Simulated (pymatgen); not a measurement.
# LiPF₆ with part of its P replaced by V

LiPF₆ in the trigonal space group R3̄, with a = 4.803 Å and c = 12.461 Å (computed by DFT). Kinematic patterns for neutrons of 1.494 Å, with 50 % of the P atoms replaced at random by V. Each pattern is scaled to its strongest line.

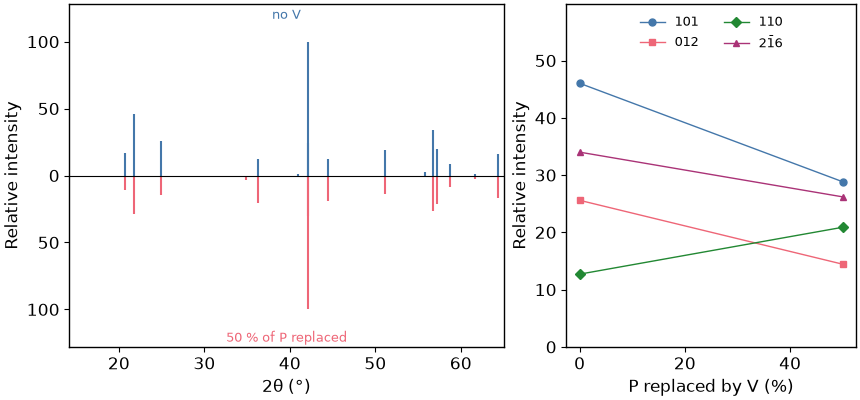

(101) at 21.83° changes most, from 46 % of the strongest line to 29 %. For neutrons P has a scattering length of 5.1 fm and V one of −0.4 fm, so the site's average goes to 2.4 fm. The cell was kept fixed, so the lines stay where they are; in a real solid solution the lattice constants would change too and shift them. Whether LiPF₆ takes this structure at room conditions isn't tested here.

Wall times of the underlying runs (pymatgen, neutron powder pattern, LiPF6): 2 runs, 1.2 s each, on 1 thread of Arm Neoverse V2, shared host.
